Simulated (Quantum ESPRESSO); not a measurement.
# X-ray absorption near the N K edge of TaN, by direction of the field

TaN (space group P6/mmm, No. 191); a = 5.191 Å and c = 2.908 Å. The nearest neighbours of the N atom in question are four Ta at 2.09 Å. The N K edge was computed with PBE in Quantum ESPRESSO's XSpectra, from dipole transitions into the empty bands. One of the 18 atoms of the repeated cell carries a core hole, and the excited electron sits in the lowest empty state. Each line is drawn as a Lorentzian of 0.4 eV half width that widens to 1.75 eV at 25 eV.

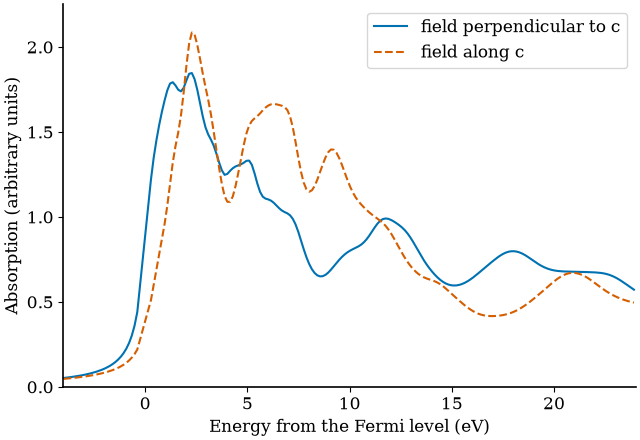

The highest maximum belongs to the field along c, at 2.3 eV; the curve for the field perpendicular to c peaks at 2.2 eV with 89 % of that height. The 1s level is round, so the dependence on direction comes from the empty p states alone. The curves are means over the equivalent atoms of the cell. The holes repeat every 6.0 Å, close enough that they may still act on each other.

Measured cost of the runs behind these results (PBE, TaN, cutoff 46 Ry), all on 4 MPI ranks of Intel Xeon Platinum 8175M at 2.50GHz (Skylake/Cascade Lake), shared host:

| program | run | atoms | k-mesh | core hole | wall time |
| --- | --- | --- | --- | --- | --- |
| Quantum ESPRESSO's pw.x | SCF | 6 | 6×6×9 | – | 38 s |
| Quantum ESPRESSO's pw.x | SCF | 18 | 5×5×5 | XCH | 5.9 min |
| Quantum ESPRESSO's xspectra.x | absorption spectrum | 18 | 5×5×5 | XCH | 14 min |

Each time is that of one step. Some steps read the files of earlier runs, which need not all be listed here.

[This study's Quantum ESPRESSO runs used version 7.5.]
